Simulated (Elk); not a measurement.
# GaP (F-43m): optical spectra by all-electron TDDFT kernels and BSE

Aim: the absorption spectrum of GaP (F-43m) from independent particles, RPA, two TDDFT kernels and the Bethe-Salpeter equation.

Calculated with Elk 11.2.3 (patched build); PBE with a scissors shift, linear response and BSE, all-electron APW+lo.

## (1) The structure

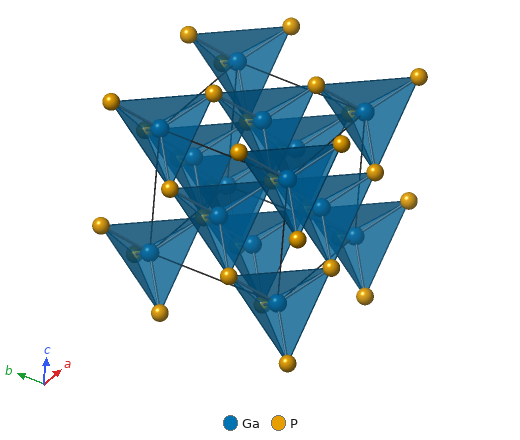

Start, viewed from a free direction; gallium blue, phosphorus orange. This picture shows the conventional cell, with its axes. Some periodic images of atoms are drawn too.

The cell and positions come from the Crystallography Open Database and are kept as given unless a step says otherwise.

## (2) Ground state

Input file elk.in:

```
tasks
  0

xctype
  20

rgkmax
  8.5

gmaxvr
  18.0

lmaxapw
  10

lmaxo
  8

nxlo
  2

lorbcnd
  .true.

autolinengy
  .true.

tshift
  .false.

ngridk
  6 6 6

swidth
  0.0005

maxscl
  80

sppath
  './'

avec
  0.0000000000 5.1499761211 5.1499761211
  5.1499761211 0.0000000000 5.1499761211
  5.1499761211 5.1499761211 0.0000000000

atoms
  2
  'Ga.in'
  1
  0.0000000000 0.0000000000 0.0000000000
  'P.in'
  1
  0.2500000000 0.2500000000 0.2500000000
```

Launch:

```bash
$ OMP_NUM_THREADS=4 elk > log
```

Numbers of over 12 decimals in the logs are rounded to 6 here.

Output:

```text
┌─────────────────────────┐
│ Elk code version 11.2.3 │
└─────────────────────────┘

All units are atomic (Hartree, Bohr, etc.)

┌─────────────────────────────────────────────────┐
│ Ground-state run starting from atomic densities │
└─────────────────────────────────────────────────┘

Lattice vectors :
   0.000000000       5.149976121       5.149976121
   5.149976121       0.000000000       5.149976121
   5.149976121       5.149976121       0.000000000

Reciprocal lattice vectors :
 -0.6100208195      0.6100208195      0.6100208195
  0.6100208195     -0.6100208195      0.6100208195
  0.6100208195      0.6100208195     -0.6100208195

Unit cell volume      :    273.1779500
Brillouin zone volume :   0.9080169662

Muffin-tin inner radius fraction :   0.1000000000E-01

Nuclei treated as point charges

Species : 1 (Ga)
 parameters loaded from : Ga.in
 name : gallium
 nuclear charge    :   -31.00000000
 electronic charge :    31.00000000
 atomic mass :    127097.2539
 muffin-tin radius :    2.300874861
 number of radial points in muffin-tin :    993
 inner part over the whole radius :   0.9918843173E-02
 number on inner part of muffin-tin    :    701
 approximate nuclear radius :   0.7562051033E-04
 number of mesh points to nuclear radius :    340
 atomic positions (lattice), magnetic fields (Cartesian) :
  1 :   0.00000000  0.00000000  0.00000000    0.00000000  0.00000000  0.00000000

Species : 2 (P)
 parameters loaded from : P.in
 name : phosphorus
 nuclear charge    :   -15.00000000
 electronic charge :    15.00000000
 atomic mass :    56461.71230
 muffin-tin radius :    2.109135289
 number of radial points in muffin-tin :    793
 inner part over the whole radius :   0.9922710880E-02
 number on inner part of muffin-tin    :    553
 approximate nuclear radius :   0.6081821256E-04
 number of mesh points to nuclear radius :    249
 atomic positions (lattice), magnetic fields (Cartesian) :
  1 :   0.25000000  0.25000000  0.25000000    0.00000000  0.00000000  0.00000000

Total number of atoms per unit cell :    2
Total muffin-tin volume :    90.32403810
 ratio of muffin-tin to unit cell volume :   0.3306417596

Spin treatment :
 spin-unpolarised

Number of Bravais lattice symmetries :   48
Number of crystal symmetries         :   24
Crystal has no inversion symmetry
Complex Hermitian eigensolver will be used

k-point grid :      6     6     6
k-point offset :    0.000000000       0.000000000       0.000000000
k-point set is reduced with full crystal symmetry group
Total number of k-points :       22

Muffin-tin radius times maximum |G+k| :    8.500000000
 using average radius
Maximum |G+k| for APW functions       :    3.854866411
Maximum (1/2)|G+k|²                   :    7.429997525
Maximum |G| for potential and density :    18.00000000
Constant for pseudocharge density :   10
 order of it for each species :   17  17
[...]
core electron kinetic       :      2183.0752397169
 Coulomb                     :     -4513.1634975070
 Coulomb potential           :     -3504.3236583041
 nuclear-nuclear             :     -300.16871567139
 electron-nuclear            :     -4927.7085611855
 Hartree                     :      714.71377934992
 Madelung                    :     -2761.0016683550
 xc potential                :     -130.78769824739
 exchange                    :     -96.816590926596
 correlation                 :     -2.095423
 electron entropic           :    -0.10216947631356E-11
 total energy                :     -2286.6225037099

Difference between fixed linearisation and Fermi energies (dlefe) :  -0.1817788392

Density of states at Fermi energy :   0.1999151551E-06
 (states/Hartree/unit cell)

Estimated indirect band gap :   0.7989639577E-01
 from k-point 1 to k-point 4
Estimated direct band gap   :   0.8369400368E-01
 at k-point 1

Charges :
 core                        :    28.00000000
 valence                     :    18.00000000
 interstitial                :    3.239583442
 muffin-tins (core leakage)
  species : 1 (Ga)
   atom 1                    :    29.43865477     (  0.1323881985E-02)
  species : 2 (P)
   atom 1                    :    13.32176179     (  0.5286944792E-03)
 total in muffin-tins        :    42.76041656
 total calculated charge     :    45.99822804
 total charge                :    46.00000000
 error                       :   0.1771961432E-02

[... loops left out ...]

┌──────────────────┐
│ Loop number : 16 │
└──────────────────┘

Energies :
 Fermi                       :     0.194498
 sum of occupied eigenvalues :     -1305.5779721129
 electron kinetic            :      2326.0305398300
 core electron kinetic       :      2182.7069276499
 Coulomb                     :     -4513.3544495514
 Coulomb potential           :     -3503.1535934010
 nuclear-nuclear             :     -300.16871567139
 electron-nuclear            :     -4929.1376517443
 Hartree                     :      715.95191786423
 Madelung                    :     -2761.7776528510
 xc potential                :     -128.45491854193
 exchange                    :     -96.832198488312
 correlation                 :     -2.098141
 electron entropic           :    -0.10217041958531E-11
 total energy                :     -2286.2542490094

Difference between fixed linearisation and Fermi energies (dlefe) :  -0.1856501905

Density of states at Fermi energy :   0.1999151517E-06
 (states/Hartree/unit cell)

Estimated indirect band gap :   0.6070004500E-01
 from k-point 1 to k-point 16
Estimated direct band gap   :   0.6714336773E-01
 at k-point 1

Charges :
 core                        :    28.00000000
 valence                     :    18.00000000
 interstitial                :    3.287246974
 muffin-tins (core leakage)
  species : 1 (Ga)
   atom 1                    :    29.57084303     (  0.1272801136E-02)
  species : 2 (P)
   atom 1                    :    13.14191000     (  0.5349575379E-03)
 total in muffin-tins        :    42.71275303
 total calculated charge     :    45.99826570
 total charge                :    46.00000000
 error                       :   0.1734300871E-02

┌──────────────────────────────┐
│ Self-consistent loop stopped │
└──────────────────────────────┘

Warning : core states of species 1 leak from the muffin-tin :   0.1272801136E-02

Warning : core states of species 2 leak from the muffin-tin :   0.5349575379E-03

Wrote STATE.OUT
```

Run time: 19 s. Hardware: 4 threads of Arm Neoverse V1, shared host; peak memory 0.15 GiB; 60 s of CPU time.

Gap 1.65 eV, least direct gap 1.83 eV on this mesh.

## (3) TB09 potential

The TB09 potential is fitted to give wider gaps than a GGA at the cost of a density functional; the difference of the two least direct gaps sets the scissors shift.

elk.in: that of step 2 with these lines changed.

```diff
@@ -4,3 +4,3 @@
 xctype
-  20
+  100 208 12
 
@@ -18,9 +18,3 @@
 
-nxlo
-  2
-
 lorbcnd
-  .true.
-
-autolinengy
   .true.
@@ -37,3 +31,12 @@
 maxscl
-  80
+  35
+
+mixtype
+  3
+
+epspot
+  1.e-5
+
+epsengy
+  1.0
```

Launch:

```bash
$ OMP_NUM_THREADS=4 elk > log
```

Output:

```text
┌─────────────────────────┐
│ Elk code version 11.2.3 │
└─────────────────────────┘

All units are atomic (Hartree, Bohr, etc.)

┌─────────────────────────────────────────────────┐
│ Ground-state run starting from atomic densities │
└─────────────────────────────────────────────────┘

Lattice vectors :
   0.000000000       5.149976121       5.149976121
   5.149976121       0.000000000       5.149976121
   5.149976121       5.149976121       0.000000000

Reciprocal lattice vectors :
 -0.6100208195      0.6100208195      0.6100208195
[...]
species : 2 (P)
   atom 1                    :    13.19466450     (  0.4844818296E-03)
 total in muffin-tins        :    42.69322346
 total calculated charge     :    45.99848759
 total charge                :    46.00000000
 error                       :   0.1512407195E-02

Tran-Blaha '09 constant c :    1.216522113

┌──────────────────────────────┐
│ Self-consistent loop stopped │
└──────────────────────────────┘

Warning : core states of species 1 leak from the muffin-tin :   0.1137466153E-02

Warning : core states of species 2 leak from the muffin-tin :   0.4844818296E-03

Wrote STATE.OUT
[key lines of the parts left out:]
total energy                :     -2187.0967753127
```

The job ended after 53 s (4 threads; peak memory 0.16 GiB).

Gap 2.36 eV, least direct gap 3.05 eV on this mesh. The potential's own target was not met, but the gap had settled. The shift taken is 1.220 eV.

## (4) Shifted mesh for spectra

Spectra converge faster on a mesh shifted off the symmetry points, so the states are solved again there.

elk.in: that of step 3 with these lines changed.

```diff
@@ -4,3 +4,3 @@
 xctype
-  100 208 12
+  20
 
@@ -18,3 +18,9 @@
 
+nxlo
+  2
+
 lorbcnd
+  .true.
+
+autolinengy
   .true.
@@ -25,3 +31,3 @@
 ngridk
-  6 6 6
+  4 4 4
 
@@ -31,12 +37,9 @@
 maxscl
-  35
+  80
 
-mixtype
-  3
+vkloff
+  0.05 0.15 0.25
 
-epspot
-  1.e-5
-
-epsengy
-  1.0
+nempty
+  10
```

Launch:

```bash
$ OMP_NUM_THREADS=4 elk > log
```

Output:

```text
┌─────────────────────────┐
│ Elk code version 11.2.3 │
└─────────────────────────┘

All units are atomic (Hartree, Bohr, etc.)

┌─────────────────────────────────────────────────┐
│ Ground-state run starting from atomic densities │
└─────────────────────────────────────────────────┘

Lattice vectors :
   0.000000000       5.149976121       5.149976121
   5.149976121       0.000000000       5.149976121
   5.149976121       5.149976121       0.000000000

Reciprocal lattice vectors :
 -0.6100208195      0.6100208195      0.6100208195
[...]
species : 1 (Ga)
   atom 1                    :    29.57036591     (  0.1272697159E-02)
  species : 2 (P)
   atom 1                    :    13.14621296     (  0.5353500267E-03)
 total in muffin-tins        :    42.71657887
 total calculated charge     :    45.99825848
 total charge                :    46.00000000
 error                       :   0.1741522295E-02

┌──────────────────────────────┐
│ Self-consistent loop stopped │
└──────────────────────────────┘

Warning : core states of species 1 leak from the muffin-tin :   0.1272697159E-02

Warning : core states of species 2 leak from the muffin-tin :   0.5353500267E-03

Wrote STATE.OUT
[key lines of the parts left out:]
total energy                :     -2286.2519795311
```

Run time: 43 s. Hardware: 4 threads; peak memory 0.16 GiB.

Gap 1.69 eV, least direct gap 2.21 eV on this mesh.

## (5) Independent particles

The simplest spectrum: a sum over transitions, no local fields.

elk.in: that of step 4 with these lines changed.

```diff
@@ -1,3 +1,4 @@
 tasks
-  0
+  120
+  121
 
@@ -33,8 +34,2 @@
 
-swidth
-  0.0005
-
-maxscl
-  80
-
 vkloff
@@ -44,2 +39,20 @@
   10
+
+swidth
+  0.00551
+
+scissor
+  0.04483
+
+gmaxrf
+  2.5
+
+wplot
+  240 100 0
+  0.0 0.4427
+
+optcomp
+  1 1
+  2 2
+  3 3
```

Launch:

```bash
$ OMP_NUM_THREADS=4 elk > log
```

Output:

```text
┌─────────────────────────────────┐
│ Elk code version 11.2.3 started │
└─────────────────────────────────┘

Info(readinput): the functional depends on the density's gradient
 muffin-tin radial points multiplied by    2.00000
 (not where nrmtscf is given)

┌────────────────────┐
│ Current task : 120 │
└────────────────────┘
Info(checkmt): changed muffin-tin radius of species 1 (Ga) from   2.4000 to   2.3009
Info(checkmt): changed muffin-tin radius of species 2 (P) from   2.2000 to   2.1091

Info(genpmat): 1 of 64 k-points
Info(genpmat): 4 of 64 k-points
[... further progress lines ...]

Info(writepmat):
 momentum matrix elements written to file PMAT.OUT

┌────────────────────┐
│ Current task : 121 │
└────────────────────┘
Info(dielectric): 1 of 64 k-points
Info(dielectric): 2 of 64 k-points
[... further progress lines ...]

Info(dielectric):
 dielectric tensor written to EPSILON_ij.OUT
 optical conductivity written to SIGMA_ij.OUT
 for components
  i = 1, j = 1
  i = 2, j = 2
  i = 3, j = 3

┌──────────────────┐
│ Elk code stopped │
└──────────────────┘
```

The job ended after 1.6 s (4 threads; peak memory 0.11 GiB).

ε(0) = 11.04, tallest peak 43.7 at 5.77 eV.

## (6) RPA with local fields

Local fields come in through the Hartree kernel.

elk.in: that of step 5 with these lines changed.

```diff
@@ -1,4 +1,3 @@
 tasks
-  120
-  121
+  320
 
@@ -47,3 +46,3 @@
 gmaxrf
-  2.5
+  1.5
 
@@ -57,2 +56,5 @@
   3 3
+
+fxctype
+  1
```

Launch:

```bash
$ OMP_NUM_THREADS=4 elk > log
```

Output:

```text
┌─────────────────────────────────┐
│ Elk code version 11.2.3 started │
└─────────────────────────────────┘

Info(readinput): the functional depends on the density's gradient
 muffin-tin radial points multiplied by    2.00000
 (not where nrmtscf is given)

┌────────────────────┐
│ Current task : 320 │
└────────────────────┘
Info(checkmt): changed muffin-tin radius of species 1 (Ga) from   2.4000 to   2.3009
Info(checkmt): changed muffin-tin radius of species 2 (P) from   2.2000 to   2.1091
Info(tddftlr): 1 of 64 k-points
Info(tddftlr): 2 of 64 k-points
[... further progress lines ...]

Info(tddftlr):
 Dielectric tensor written to EPSILON_TDDFT_ij.OUT
 Inverse written to EPSINV_TDDFT_ij.OUT
 Macroscopic part written to EPSM_TDDFT_ij.OUT
 for components
  i = 1, j = 1
  i = 2, j = 2
  i = 3, j = 3

 Faraday angle parameters Δδ and Δβ written to FARADAY.OUT
 MOKE Kerr angle written to KERR_TDDFT.OUT
 Magnetic linear dichroism (MLD) spectrum written to MLD.OUT

 Note that the q-vector is zero and therefore the head of the
 tensor is a 3 × 3 matrix and the wings are 3 × ngrf matrices

┌──────────────────┐
│ Elk code stopped │
└──────────────────┘
```

The job ended after 3.7 s (4 threads; peak memory 0.12 GiB; 13 s of CPU time).

ε(0) = 10.44, tallest peak 37.4 at 5.77 eV.

## (7) Bootstrap kernel

The bootstrap kernel is long-ranged and tied to the screening, and can bind an exciton.

elk.in: that of step 6 with these lines changed.

```diff
@@ -58,3 +58,3 @@
 fxctype
-  1
+  210
```

Launch:

```bash
$ OMP_NUM_THREADS=4 elk > log
```

Output:

```text
┌─────────────────────────────────┐
│ Elk code version 11.2.3 started │
└─────────────────────────────────┘

Info(readinput): the functional depends on the density's gradient
 muffin-tin radial points multiplied by    2.00000
 (not where nrmtscf is given)

┌────────────────────┐
│ Current task : 320 │
└────────────────────┘
Info(checkmt): changed muffin-tin radius of species 1 (Ga) from   2.4000 to   2.3009
Info(checkmt): changed muffin-tin radius of species 2 (P) from   2.2000 to   2.1091
Info(tddftlr): 1 of 64 k-points
Info(tddftlr): 3 of 64 k-points
[...]
Info(tddftlr): done 10 bootstrap iterations
 head of matrix v⁻¹⸍² f_xc v⁻¹⸍² :   0.8252738187E-01
  multiplied by -4π gives α :   -1.037069666

Info(tddftlr):
 Dielectric tensor written to EPSILON_TDDFT_ij.OUT
 Inverse written to EPSINV_TDDFT_ij.OUT
 Macroscopic part written to EPSM_TDDFT_ij.OUT
 for components
  i = 1, j = 1
  i = 2, j = 2
  i = 3, j = 3

 Faraday angle parameters Δδ and Δβ written to FARADAY.OUT
 MOKE Kerr angle written to KERR_TDDFT.OUT
 Magnetic linear dichroism (MLD) spectrum written to MLD.OUT

 Note that the q-vector is zero and therefore the head of the
 tensor is a 3 × 3 matrix and the wings are 3 × ngrf matrices

┌──────────────────┐
│ Elk code stopped │
└──────────────────┘
```

Elapsed: 3.7 s, on 4 threads; peak memory 0.12 GiB.

ε(0) = 11.26, tallest peak 36.8 at 4.12 eV.

## (8) Adiabatic LDA kernel

A local kernel lacks the 1/q² term that binds excitons in a solid.

elk.in: that of step 7 with these lines changed.

```diff
@@ -58,3 +58,3 @@
 fxctype
-  210
+  3
```

Launch:

```bash
$ OMP_NUM_THREADS=4 elk > log
```

Output:

```text
┌─────────────────────────────────┐
│ Elk code version 11.2.3 started │
└─────────────────────────────────┘

Info(readinput): the functional depends on the density's gradient
 muffin-tin radial points multiplied by    2.00000
 (not where nrmtscf is given)

┌────────────────────┐
│ Current task : 320 │
└────────────────────┘
Info(checkmt): changed muffin-tin radius of species 1 (Ga) from   2.4000 to   2.3009
Info(checkmt): changed muffin-tin radius of species 2 (P) from   2.2000 to   2.1091
Info(tddftlr): 1 of 64 k-points
Info(tddftlr): 2 of 64 k-points
[... further progress lines ...]

Info(tddftlr):
 Dielectric tensor written to EPSILON_TDDFT_ij.OUT
 Inverse written to EPSINV_TDDFT_ij.OUT
 Macroscopic part written to EPSM_TDDFT_ij.OUT
 for components
  i = 1, j = 1
  i = 2, j = 2
  i = 3, j = 3

 Faraday angle parameters Δδ and Δβ written to FARADAY.OUT
 MOKE Kerr angle written to KERR_TDDFT.OUT
 Magnetic linear dichroism (MLD) spectrum written to MLD.OUT

 Note that the q-vector is zero and therefore the head of the
 tensor is a 3 × 3 matrix and the wings are 3 × ngrf matrices

┌──────────────────┐
│ Elk code stopped │
└──────────────────┘
```

The job ended after 5.1 s (4 threads; peak memory 0.12 GiB).

ε(0) = 10.59, tallest peak 39.2 at 5.77 eV.

## (9) Inverse dielectric matrix

The static inverse dielectric matrix screens the electron-hole attraction in the next steps.

elk.in: that of step 8 with these lines changed.

```diff
@@ -1,3 +1,3 @@
 tasks
-  320
+  180
 
@@ -46,3 +46,3 @@
 gmaxrf
-  1.5
+  2.5
 
@@ -56,5 +56,2 @@
   3 3
-
-fxctype
-  3
```

Launch:

```bash
$ OMP_NUM_THREADS=4 elk > log
```

Output:

```text
┌─────────────────────────────────┐
│ Elk code version 11.2.3 started │
└─────────────────────────────────┘

Info(readinput): the functional depends on the density's gradient
 muffin-tin radial points multiplied by    2.00000
 (not where nrmtscf is given)

┌────────────────────┐
│ Current task : 180 │
└────────────────────┘
Info(checkmt): changed muffin-tin radius of species 1 (Ga) from   2.4000 to   2.3009
Info(checkmt): changed muffin-tin radius of species 2 (P) from   2.2000 to   2.1091

Info(epsinv): 1 of 10 q-points
Info(epsinv): 2 of 10 q-points
[... further progress lines ...]

Info(writeepsinv):
 inverse RPA dielectric function, ϵ⁻¹(G,G',q,w), written to EPSINV.OUT

┌──────────────────┐
│ Elk code stopped │
└──────────────────┘
```

It took 55 s on 4 threads; peak memory 0.12 GiB; 3.6 min of CPU time.

[end of part 1 of 2]

[Paths, hosts, dates, memory and timing lines, banners, echoed tables and standing remarks are left out of the program output.]

[Logs are printed without paths, hosts, clocks, repeated set-up lines and the standing remarks that a program may print on its own settings, such as how far it seeks lower states.]

[Runs of the session that timed out or met a known fault of the program may be left out.]

[Hosts, paths, dates, database ids (printed as entryN), source tags and the programs' standing remarks are cut or masked in the printed files.]
